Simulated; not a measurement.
# Which axis? Three views of CsHgBr₃

CsHgBr₃ in the tetragonal space group I4/mcm, with a = 7.858 Å and c = 11.274 Å. The picture shows the structure after relaxing cell and atoms with PBEsol.

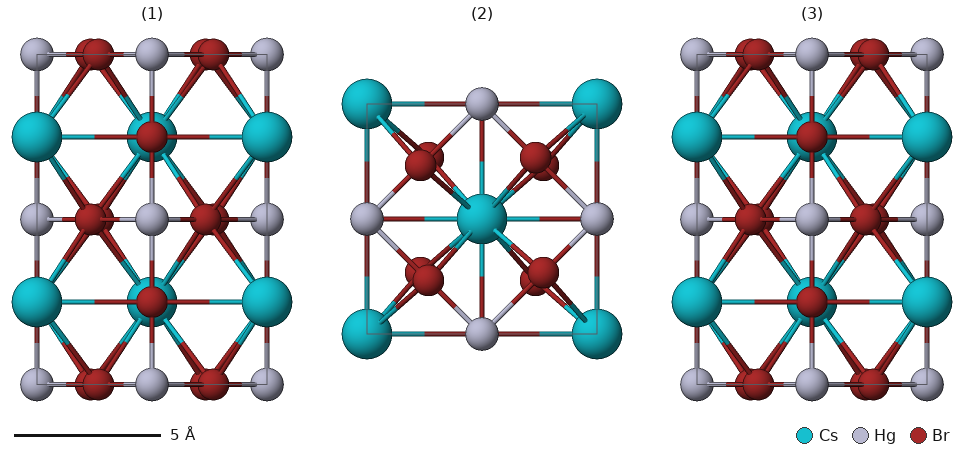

**Which panel looks down c?** Panel (2). Down c the outline of a tetragonal cell is a square, 7.86 Å on a side. The other two show rectangles of 7.86 by 11.27 Å.

Atoms that lie behind one another merge in such a view: the 42 balls drawn show at 27 places down a, 27 places down b and 17 places down c.

Measured cost: 1.8 min on 4 threads of Arm Neoverse V2, shared host (cell relaxation, PBEsol, CsHgBr3, 10 atoms, k-mesh 6×6×6, cutoff 420 eV).
